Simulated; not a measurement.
# Structure of RbCl

RbCl (space group Pm3̄m, No. 221); a = 3.785 Å. This is the relaxed structure, by LDA.

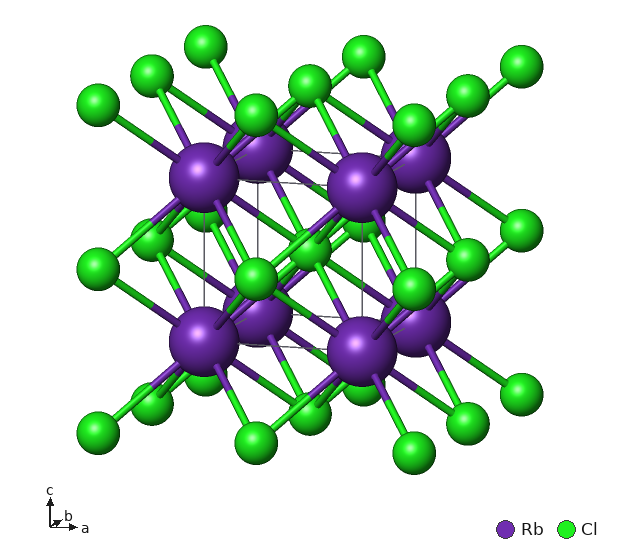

Atoms beyond the cell are drawn where they complete the neighbours of those inside.

**How many Cl atoms surround each Rb, and how are they arranged?** Eight Cl, at the corners of a regular cube, 3.28 Å away.

**And seen from Cl: to which atoms is it bound?** To eight Rb.

**Which formula do these two numbers give?** Each Rb has 8 bonds to Cl and each Cl has 8 to Rb, so there is 8/8 = 1 Cl for each Rb: RbCl.

RbCl normally takes another structure (Fm3̄m).

Cost of the run (cell relaxation, LDA, RbCl, 2 atoms, k-mesh 8×8×8, cutoff 420 eV): 1.2 s of wall time on 4 threads of Arm Neoverse V1, shared host.
